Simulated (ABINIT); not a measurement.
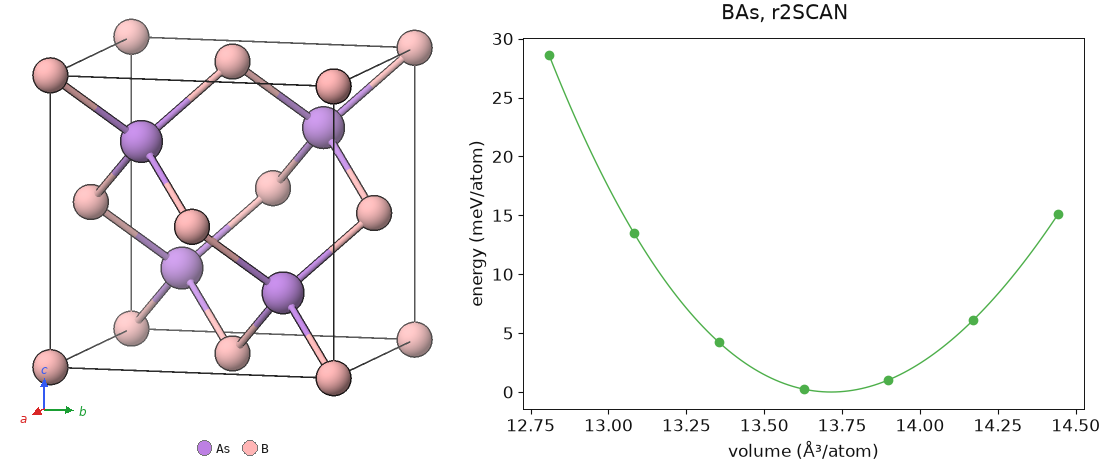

The picture above shows the energy against volume for BAs, space group F-43m (No. 216). The conventional cell is drawn beside the plot.

Structure:
```
As B
1.0
     0.00000    2.38850    2.38850
     2.38850    0.00000    2.38850
     2.38850    2.38850    0.00000
As B
1 1
Cartesian
  3.5827 3.5827 3.5827
  0.0000 0.0000 0.0000
```

How it was computed, with ABINIT 10.8.3: plane-wave DFT, no spin polarisation; energies at scaled volumes of the given cell, shape and fractions fixed, counted from the fit's minimum, third-order Birch-Murnaghan fit. Level: r2SCAN.

k mesh 6×6×6; occupations Fermi–Dirac; smearing width 0.05 eV; potentials PseudoDojo NC SR PBE v0.4.1 standard; wave cutoff 1361 eV.

From this curve and the settings, what does the calculation give for the pressure at the same points?

The pressure falls from 10.68 GPa at volume 12.81 Å³/atom to −6.39 GPa at 14.44 Å³/atom, and changes sign near 13.71 Å³/atom.

```csv
volume (Å³/atom),pressure (GPa)
12.81,10.68
13.08,7.07
13.35,3.81
13.63,0.86
13.90,-1.81
14.17,-4.22
14.44,-6.39
```

Caveats: meta gga on model core; meta gga on norm conserving file of another functional; pressures at fixed basis lie under the slope of the energies.

Time and hardware: the r2SCAN equation of state behind this (2 atoms in its input) took 3.9 min on 4 MPI ranks of Intel Xeon 6975P-C (Granite Rapids). The command was `mpirun --bind-to none -np 4 abinit run.abi > log 2>&1`. The host was shared with other jobs.
